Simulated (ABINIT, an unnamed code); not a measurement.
# Quasiparticle gap of BaS (Fm-3m) in ABINIT, part 2 of 2

Aim: the G0W0 gap of BaS (Fm-3m) on LDA, step by step.

ABINIT 10.8.3.22 (patched build); LDA and many-body steps on it, plane waves. Known limits of the many-body steps: not at the basis limit; no spin-orbit coupling.

So far. Step 2 (Ground state): The gap is indirect, with the least direct gap 0.13 eV higher. Step 3 (Bands along the symmetry lines): The gap is 1.948 eV, as in the run before at this level.

### Step 4. Empty states on the mesh, 4×4×4 mesh, 43 bands

Level of this step: DFT, LDA, plane waves, norm-conserving pseudopotentials (ABINIT).

The sums over transitions need many empty states on a uniform mesh; this step solves for them.

Input file run.abi:

```
acell 3*1.0 Angstrom
rprim 
  0.000000000000 3.193750000000 3.193750000000
  3.193750000000 0.000000000000 3.193750000000
  3.193750000000 3.193750000000 0.000000000000
ntypat 2
znucl 56 16
natom 2
typat 1 2
xred 
  0.000000000000 0.000000000000 0.000000000000
  0.500000000000 0.500000000000 0.500000000000
pp_dirpath "pseudos"
pseudos "Ba.upf, S.upf"
ecut 21
ngkpt 4 4 4
nshiftk 1
shiftk 0 0 0
kptopt 1
chksymbreak 0
iscf -2
irdden 1
istwfk *1
nband 43
nbdbuf 4
tolwfr 1e-09
nstep 60
prtvol 0
indata_prefix "in"
outdata_prefix "out"
tmpdata_prefix "tmp"
```

On the command line:

```console
$ abinit run.abi > log
```

Numbers of over 12 decimals in the logs are rounded to 6 here.

The program printed:

```text
.Version 10.8.3.22 of ABINIT. v10.8.2 released Aug 2026.

 Symmetries : space group Fm -3 m (#225); Bravais cF (face-center cubic)
[... echo of the input left out ...]
== DATASET  1 ==================================================================
-   mpi_nproc: 1, omp_nthreads: -1 (-1 if OMP is not activated)

--- !DatasetInfo
iteration_state: {dtset: 1, }
dimensions: {natom: 2, nkpt: 8, mband: 43, nsppol: 1, nspinor: 1, nspden: 1, mpw: 2085, }
cutoff_energies: {ecut:  21.0, pawecutdg:  -1.0, }
electrons: {nelect:   1.60000000E+01, charge:   0.00000000E+00, occopt:   1.00000000E+00, tsmear:   1.00000000E-02, }

 Real(R)+Recip(G) space primitive vectors, cartesian coordinates (Bohr,Bohr^-1):
 R(1)=  0.0000000  6.0353128  6.0353128  G(1)= -0.0828457  0.0828457  0.0828457
 R(2)=  6.0353128  0.0000000  6.0353128  G(2)=  0.0828457 -0.0828457  0.0828457
 R(3)=  6.0353128  6.0353128  0.0000000  G(3)=  0.0828457  0.0828457 -0.0828457
 Unit cell volume ucvol=  4.3967255E+02 bohr^3
 Angles (23,13,12)=  6.00000000E+01  6.00000000E+01  6.00000000E+01 degrees

 getcut: wavevector=  0.0000  0.0000  0.0000  ngfft=  36  36  36
         ecut(hartree)=     21.000   => boxcut(ratio)=   2.04462

--- Pseudopotential description ------------------------------------------------
- Ba Generated using ONCVPSP code by D. R. Hamann
- 56.00000  10.00000  180309                  znucl, zion, pspdat
12 -1012 2 -1 1912                            pspcod,pspxc,lmax,lloc,mmax
     nproj     2     2     2
  pspatm : epsatm=   25.95172157
         --- l  ekb(1:nproj) -->
             0    6.668455    0.685657
             1    5.046948    0.410312
             2    2.551809    0.419281
 pspatm: atomic psp has been read  and splines computed

- S Generated using ONCVPSP code by D. R. Hamann
- 16.00000   6.00000  180309                  znucl, zion, pspdat
12 -1012 2 -1 1132                            pspcod,pspxc,lmax,lloc,mmax
     nproj     2     2     2
  pspatm : epsatm=    8.64647033
         --- l  ekb(1:nproj) -->
[...]
pspatm: atomic psp has been read  and splines computed

--------------------------------------------------------------------------------

================================================================================
 prteigrs : about to open file out_EIG
 Non-SCF case, kpt    1 (  0.00000  0.00000  0.00000), residuals and eigenvalues=
  2.28E-10  1.59E-10  3.20E-10  8.69E-10  1.33E-10  1.92E-10  2.99E-10  5.02E-10
  2.42E-10  7.26E-11  2.49E-10  4.88E-10  2.01E-10  4.67E-10  6.46E-10  3.05E-10
  5.37E-10  7.37E-10  2.66E-10  3.45E-10  7.17E-10  5.06E-10  8.17E-10  1.70E-10
[...]
-8.3003E-01 -2.7821E-01 -2.7821E-01 -2.7821E-01 -2.5031E-01  1.2849E-01
  1.2849E-01  1.2849E-01  2.5058E-01  2.6618E-01  2.6618E-01  2.6618E-01
  3.0232E-01  3.0232E-01  4.3256E-01  6.7085E-01  6.7085E-01  6.7085E-01
  7.3392E-01  7.3392E-01  7.3392E-01  8.0778E-01  8.0778E-01  8.4745E-01
  8.4745E-01  8.4745E-01  8.6338E-01  8.6338E-01  8.6338E-01  9.2592E-01
  9.3166E-01  9.3166E-01  1.0423E+00  1.0423E+00  1.0423E+00  1.1470E+00
  1.1772E+00  1.1772E+00  1.1772E+00  1.2556E+00  1.2755E+00  1.2755E+00
  1.2756E+00
 prteigrs : prtvol=0 or 1, do not print more k-points.

--- !ResultsGS
iteration_state: {dtset: 1, }
comment   : Summary of ground state results
lattice_vectors:
- [  0.0000000,   6.0353128,   6.0353128, ]
- [  6.0353128,   0.0000000,   6.0353128, ]
- [  6.0353128,   6.0353128,   0.0000000, ]
lattice_lengths: [   8.53522,    8.53522,    8.53522, ]
lattice_angles: [ 60.000,  60.000,  60.000, ] # degrees, (23, 13, 12)
lattice_volume:   4.3967255E+02
convergence: {deltae:  0.000E+00, res2:  0.000E+00, residm:  9.949E-10, diffor:  0.000E+00, }
etotal    :  -3.93841144E+01
entropy   :   0.00000000E+00
fermie    :   1.28490472E-01
cartesian_stress_tensor: null
pressure_GPa: null
xred      :
- [  0.0000E+00,   0.0000E+00,   0.0000E+00, Ba]
- [  5.0000E-01,   5.0000E-01,   5.0000E-01,  S]
cartesian_forces: null
force_length_stats: {min: null, max: null, mean: null, }

 Integrated electronic density in atomic spheres:
 ------------------------------------------------
 Atom  Sphere_radius  Integrated_density
[...]
================================================================================

 ----iterations are completed or convergence reached----

 Mean square residual over all n,k,spin=   46.345E-11; max=  99.490E-11
 reduced coordinates (array xred) for    2 atoms
[...]
0.500000000000      0.500000000000      0.500000000000

 cartesian coordinates (angstrom) at end:
    1      0.000000     0.000000     0.000000
    2      3.193750     3.193750     3.193750
 length scales=  1.889726125908  1.889726125908  1.889726125908 bohr
              =  1.000000000000  1.000000000000  1.000000000000 angstroms
 prteigrs : about to open file out_EIG
 Eigenvalues (hartree) for nkpt=   8  k points:
 kpt#   1, nband= 43, wtk=  0.01563, kpt=  0.0000  0.0000  0.0000 (reduced coord)
[...]
0.84745    0.84745    0.86338    0.86338    0.86338    0.92592    0.93166    0.93166
   1.04231    1.04231    1.04231    1.14701    1.17717    1.17717    1.17717    1.25559
   1.27555    1.27555    1.27555
 prteigrs : prtvol=0 or 1, do not print more k-points.

== END DATASET(S) ==============================================================
================================================================================

 -outvars: echo values of variables after computation  --------
            nband          43
             nkpt           8
          spgroup         225
 [... the other variables as echoed above ...]

 Calculation completed.
```

This step gave:

```
gap                                                           : 1.948 eV
k of the valence top                                          : 0, 0, 0
k of the conduction bottom                                    : 0.5, 0.5, 0
least direct gap                                              : 2.079 eV
k points computed                                             : 8
lowest point of the top converged band, above the valence top : 27.97 eV
```

On this mesh the gap is 1.948 eV.

### Step 5. Screening, 4×4×4 mesh, 39 bands, screening to 98 eV

The RPA dielectric matrix is built and inverted for each q.

This step: RPA screening on LDA, plane waves, norm-conserving pseudopotentials.

run.abi: that of step 4 with these lines changed.

```diff
@@ -20,10 +20,11 @@
 chksymbreak 0
-iscf -2
-irdden 1
 istwfk *1
-nband 43
-nbdbuf 4
-tolwfr 1e-09
-nstep 60
-prtvol 0
+occopt 1
+irdwfk 1
+optdriver 3
+nband 39
+ecuteps 3.6
+inclvkb 2
+awtr 1
+symchi 1
 indata_prefix "in"
```

On the command line:

```console
$ abinit run.abi > log
```

The program printed:

```text
.Version 10.8.3.22 of ABINIT. v10.8.2 released Aug 2026.

 Symmetries : space group Fm -3 m (#225); Bravais cF (face-center cubic)
[... echo of the input left out ...]
== DATASET  1 ==================================================================
-   mpi_nproc: 1, omp_nthreads: -1 (-1 if OMP is not activated)

--- !DatasetInfo
iteration_state: {dtset: 1, }
dimensions: {natom: 2, nkpt: 8, mband: 39, nsppol: 1, nspinor: 1, nspden: 1, mpw: 2085, }
cutoff_energies: {ecut:  21.0, pawecutdg:  -1.0, }
electrons: {nelect:   1.60000000E+01, charge:   0.00000000E+00, occopt:   1.00000000E+00, tsmear:   1.00000000E-02, }

 SCREENING: Calculation of the susceptibility and dielectric matrices

 Based on a program developped by R.W. Godby, V. Olevano, G. Onida, and L. Reining.
 Incorporated in ABINIT by V. Olevano, G.-M. Rignanese, and M. Torrent.
.Using double precision arithmetic ; gwpc =  8

[... cell and pseudopotentials left out ...]
--------------------------------------------------------------------------------

 ==== K-mesh for the wavefunctions ====
 Number of points in the irreducible wedge :     8
[... list of points left out ...]
 Together with 48 symmetry operations and time-reversal symmetry
 yields    64 points in the full Brillouin Zone.

 ==== Q-mesh for the screening function ====
 Number of points in the irreducible wedge :     8
[... list of points left out ...]
 Together with 48 symmetry operations and time-reversal symmetry
 yields    64 points in the full Brillouin Zone.

 setmesh: FFT mesh size selected  =    25x   25x   25
          total number of points  =        15625

 vcoul_init : cutoff-mode = AUXILIARY_FUNCTION
 q-points for optical limit:   1
     1)      0.000010    0.000020    0.000030

- screening: taking advantage of time-reversal symmetry
- Maximum band index for partially occupied states nbvw = 8
- Remaining bands to be divided among processors   nbcw = 31
- Number of bands treated by each node ~31

 Number of electrons calculated from density =   16.0000; Expected =   16.0000
 average of density, n =  0.036391
 r_s =    1.8720
 omega_plasma =   18.4014 [eV]

 calculating chi0 at frequencies [eV] :
  1    0.000000E+00    0.000000E+00
  2    0.000000E+00    1.840140E+01

--------------------------------------------------------------------------------
  q-point number  1        q = ( 0.000000, 0.000000, 0.000000) [r.l.u.]
--------------------------------------------------------------------------------
[... chi0 elements left out ...]
 For q-point:  0.000010 0.000020 0.000030
  dielectric constant =   5.1020
  dielectric constant without local fields =   5.9969

  Average fulfillment of the sum rule on Im[epsilon] for q-point    1 :     58.31  [%]
[... wings left out ...]
  q-point number  2        q = ( 0.250000, 0.000000, 0.000000) [r.l.u.]
--------------------------------------------------------------------------------
[... chi0 elements left out ...]
  Average fulfillment of the sum rule on Im[epsilon] for q-point    2 :     82.81  [%]

 [... 6 further q-points ...]
```

This step gave:

- ε∞ with local fields, on this mesh, along the program's q direction: 5.102
- the same without local fields: 5.997
- plasma frequency: 18.40 eV
- plane waves in the screening matrix: 137

Local fields lower ε∞ by 15 %.

### Step 6. Self-energy, 4×4×4 mesh, 39 bands, screening to 98 eV

The self-energy is evaluated for the states that the input lists, and the levels follow from it, in one-shot runs by the linearised quasiparticle equation.

This step: G0W0 on LDA, plane waves, norm-conserving pseudopotentials.

run.abi: that of step 5 with these lines changed.

```diff
@@ -23,8 +23,17 @@
 irdwfk 1
-optdriver 3
+optdriver 4
 nband 39
+gwcalctyp 0
+ecutsigx 21
+symsigma 1
+nkptgw 2
+kptgw 
+  0.0000000000 0.0000000000 0.0000000000
+  0.5000000000 0.5000000000 0.0000000000
+bdgw 
+  6 12
+  7 10
 ecuteps 3.6
-inclvkb 2
-awtr 1
-symchi 1
+irdscr 1
+ppmodel 1
 indata_prefix "in"
```

On the command line:

```console
$ abinit run.abi > log
```

The program printed:

```text
.Version 10.8.3.22 of ABINIT. v10.8.2 released Aug 2026.

 Symmetries : space group Fm -3 m (#225); Bravais cF (face-center cubic)
[... echo of the input left out ...]
== DATASET  1 ==================================================================
-   mpi_nproc: 1, omp_nthreads: -1 (-1 if OMP is not activated)

--- !DatasetInfo
iteration_state: {dtset: 1, }
dimensions: {natom: 2, nkpt: 8, mband: 39, nsppol: 1, nspinor: 1, nspden: 1, mpw: 2085, }
cutoff_energies: {ecut:  21.0, pawecutdg:  -1.0, }
electrons: {nelect:   1.60000000E+01, charge:   0.00000000E+00, occopt:   1.00000000E+00, tsmear:   1.00000000E-02, }

 SIGMA: Calculation of the GW corrections

 Based on a program developped by R.W. Godby, V. Olevano, G. Onida, and L. Reining.
 Incorporated in ABINIT by V. Olevano, G.-M. Rignanese, and M. Torrent.
.Using double precision arithmetic ; gwpc =  8

[... cell and pseudopotentials left out ...]
--------------------------------------------------------------------------------

 ==== K-mesh for the wavefunctions ====
 Number of points in the irreducible wedge :     8
[... list of points left out ...]
 Together with 48 symmetry operations and time-reversal symmetry
 yields    64 points in the full Brillouin Zone.

 ==== Q-mesh for screening function ====
 Number of points in the irreducible wedge :     8
[... list of points left out ...]
 Together with 48 symmetry operations and time-reversal symmetry
 yields    64 points in the full Brillouin Zone.

 vcoul_init : cutoff-mode = AUXILIARY_FUNCTION
 q-points for optical limit:   1
     1)      0.000010    0.000020    0.000030
 setmesh: FFT mesh size selected  =    36x   36x   36
          total number of points  =        46656

 Number of electrons calculated from density =   16.0000; Expected =   16.0000
 average of density, n =  0.036391
 r_s =    1.8720
 omega_plasma =   18.4014 [eV]

 === KS Band Gaps ===
  >>>> For spin  1
   Minimum direct gap =   2.0788 [eV], located at k-point      :   0.5000  0.5000  0.0000
   Fundamental gap    =   1.9480 [eV], Top of valence bands at :   0.0000  0.0000  0.0000
                                       Bottom of conduction at :   0.5000  0.5000  0.0000
 SIGMA fundamental parameters:
 PLASMON POLE MODEL  1
 number of plane-waves for SigmaX                 2085
 number of plane-waves for SigmaC and W            137
 number of plane-waves for wavefunctions          2085
 number of bands                                    39
 number of independent spin polarizations            1
 number of spinorial components                      1
 number of k-points in IBZ                           8
 number of q-points in IBZ                           8
 number of symmetry operations                      48
 number of k-points in BZ                           64
 number of q-points in BZ                           64
 number of frequencies for dSigma/dE                 9
 frequency step for dSigma/dE [eV]                0.25
 number of omega for Sigma on real axis              0
 max omega for Sigma on real axis  [eV]           0.00
 zcut for avoiding poles [eV]                     0.10

 EPSILON^-1 parameters (SCR file):
 dimension of the eps^-1 matrix on file            137
 dimension of the eps^-1 matrix used               137
 number of plane-waves for wavefunctions          2085
 number of bands                                    39
 number of q-points in IBZ                           8
 number of frequencies                               2
 number of real frequencies                          1
 number of imag frequencies                          1

 matrix elements of self-energy operator (all in [eV])

 Perturbative Calculation

--- !SelfEnergy_ee
iteration_state: {dtset: 1, }
kpoint     : [   0.000,    0.000,    0.000, ]
spin       : 1
KS_gap     :    3.322
QP_gap     :    4.700
Delta_QP_KS:    1.378
data: !SigmaeeData |
     Band     E0 <VxcDFT>   SigX SigC(E0)      Z dSigC/dE  Sig(E)    E-E0       E
        6   3.496 -12.514 -15.654   2.492   0.772  -0.296 -13.014  -0.500   2.997
        7   3.496 -12.514 -15.654   2.492   0.772  -0.296 -13.014  -0.500   2.997
        8   3.496 -12.514 -15.654   2.492   0.772  -0.296 -13.014  -0.500   2.997
        9   6.819  -8.443  -4.101  -3.274   0.822  -0.216  -7.564   0.878   7.697
       10   7.243  -9.197  -4.489  -3.296   0.824  -0.214  -8.034   1.163   8.406
       11   7.243  -9.197  -4.489  -3.296   0.824  -0.214  -8.034   1.163   8.406
       12   7.243  -9.197  -4.489  -3.296   0.824  -0.214  -8.034   1.163   8.406

--- !SelfEnergy_ee
iteration_state: {dtset: 1, }
kpoint     : [   0.500,    0.500,    0.000, ]
spin       : 1
KS_gap     :    2.079
QP_gap     :    3.513
Delta_QP_KS:    1.434
data: !SigmaeeData |
     Band     E0 <VxcDFT>   SigX SigC(E0)      Z dSigC/dE  Sig(E)    E-E0       E
        7   3.366 -12.450 -15.646   2.526   0.772  -0.295 -12.967  -0.517   2.848
        8   3.366 -12.450 -15.646   2.526   0.772  -0.295 -12.967  -0.517   2.848
        9   5.444  -8.311  -4.177  -3.024   0.826  -0.211  -7.394   0.917   6.361
       10   9.358 -10.044  -4.958  -3.520   0.815  -0.227  -8.767   1.277  10.635

== END DATASET(S) ==============================================================
================================================================================

 -outvars: echo values of variables after computation  --------
           etotal      0.0000000000E+00
            nband          39
             nkpt           8
          spgroup         225
 [... the other variables as echoed above ...]

 Calculation completed.
```

This step gave:

| Item | Value |
| --- | --- |
| G0W0 gap on the points computed | 3.364 eV |
| starting gap on the mesh | 1.948 eV |
| k of the valence top | 0, 0, 0 |
| k of the conduction bottom | 0.5, 0.5, 0 |
| Z at the valence top | 0.772 |
| Z at the conduction bottom | 0.826 |
| least direct G0W0 gap on the computed points | 3.513 eV |

The gap on the mesh goes from 1.95 eV to 3.36 eV, a correction of +1.42 eV.

Limits: finite bands, cutoff and mesh; no spin-orbit coupling. v1 is the top filled band, c1 the lowest empty one. Levels before and after the correction, in eV, zero at the valence-band top of each column:

```csv
,conduction bottom,valence top
Kohn-Sham,1.95,0.00
G0W0,3.36,0.00
```

```csv
,level,energy (eV)
Kohn-Sham,Γ v3-v1,0.000
Kohn-Sham,Γ c1,3.322
Kohn-Sham,Γ c2-c4,3.747
Kohn-Sham,(0.5 0.5 0) v2-v1,-0.131
Kohn-Sham,(0.5 0.5 0) c1,1.948
Kohn-Sham,(0.5 0.5 0) c2,5.861
G0W0,Γ v3-v1,0.000
G0W0,Γ c1,4.700
G0W0,Γ c2-c4,5.409
G0W0,(0.5 0.5 0) v2-v1,-0.149
G0W0,(0.5 0.5 0) c1,3.364
G0W0,(0.5 0.5 0) c2,7.638
```

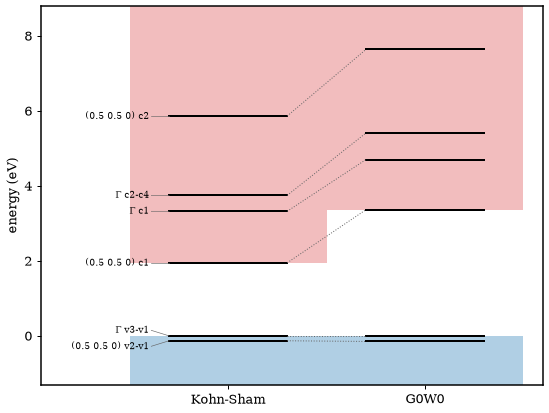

Levels before and after the correction. Shaded: valence and conduction bands.

### Step 8. What came out

| Property | Result |
| --- | --- |
| LDA gap | 1.95 eV, indirect |
| G0W0 gap on the mesh | 3.36 eV |
| GW settings | 4×4×4 mesh, 39 bands, screening to 98 eV, Godby-Needs plasmon pole |
| known limits | not at the basis limit; no spin-orbit coupling |

G0W0 moves the gap on the mesh from 1.95 eV to 3.36 eV (+1.42 eV), with Z of 0.77 and 0.83 at the edges. Local fields lower the RPA ε∞ on this mesh from 6.00 to 5.10. Only 2 of the mesh's irreducible points were corrected, so a valley elsewhere could overtake. The dearest step here is «bands along the symmetry lines». Bands and cutoff are finite, so the gap is not at the basis limit. The miss can reach some tenths of an eV and take either sign; the mesh is an error of its own. In the G0W0 run levels were corrected at 2 k points alone, so a gap called «on the mesh» is the least over those, and an edge elsewhere would be missed. The many-body steps are scalar-relativistic: spin-orbit coupling is not in them.

[Paths, hosts, dates, memory and timing lines, banners, echoed tables and standing remarks are left out of the program output.]

[Logs are printed without paths, hosts, clocks, repeated set-up lines and the standing remarks that a program may print on its own settings, such as how far it seeks lower states.]

[Runs of the session that timed out or met a known fault of the program may be left out.]

[Hosts, paths, dates, database ids (printed as entryN), source tags and the programs' standing remarks are cut or masked in the printed files.]

[G0W0 gaps are taken among the corrected bands and points alone; a level outside them can change the order at an edge.]

[Where the unnamed code stands beside ABINIT at settings called matched, ABINIT's density can come from a denser mesh and the files from another edition; pairs whose starting gaps differed by over 0.03 eV were left out, so agreement reads better than it is.]
